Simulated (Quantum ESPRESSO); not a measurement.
# The crystal structure of Bi

Bi (space group Cmce, No. 64), a = 11.226 Å, b = 6.644 Å and c = 6.652 Å. The picture shows the structure after relaxing cell and atoms with PBE with D3(BJ) dispersion in Quantum ESPRESSO.

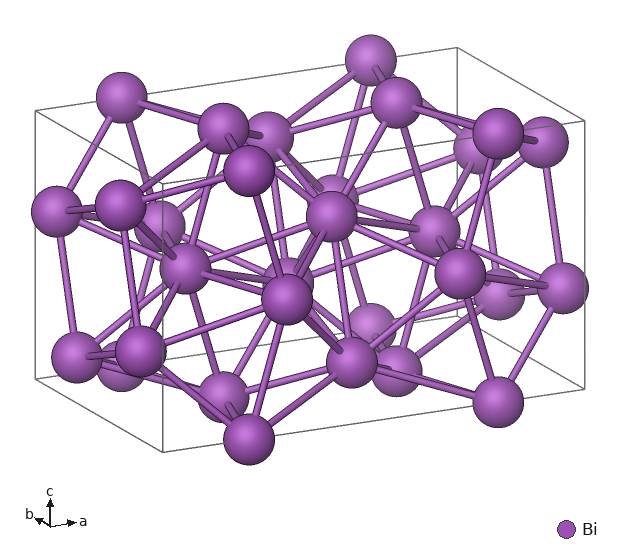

Thin lines mark the conventional cell.

Of the 16 Bi atoms in the cell, 8 have ten Bi neighbours, eight at 3.37–3.48 Å and two at 3.68 Å. The other 8 have 11 Bi neighbours, 3.21–3.68 Å away.

With 16 formula units in a cell of 496.1 Å³ the density is 11.19 g/cm³. This is not the usual form of Bi, which has the space group R3̄m.

The run (Quantum ESPRESSO's pw.x, cell relaxation, PBE+D3(BJ), Bi, 8 atoms, k-mesh 4×4×4, cutoff 612.3 eV) took 17 min on 4 MPI ranks of Arm Neoverse V2, shared host.

[This study's Quantum ESPRESSO runs used version 7.5.]
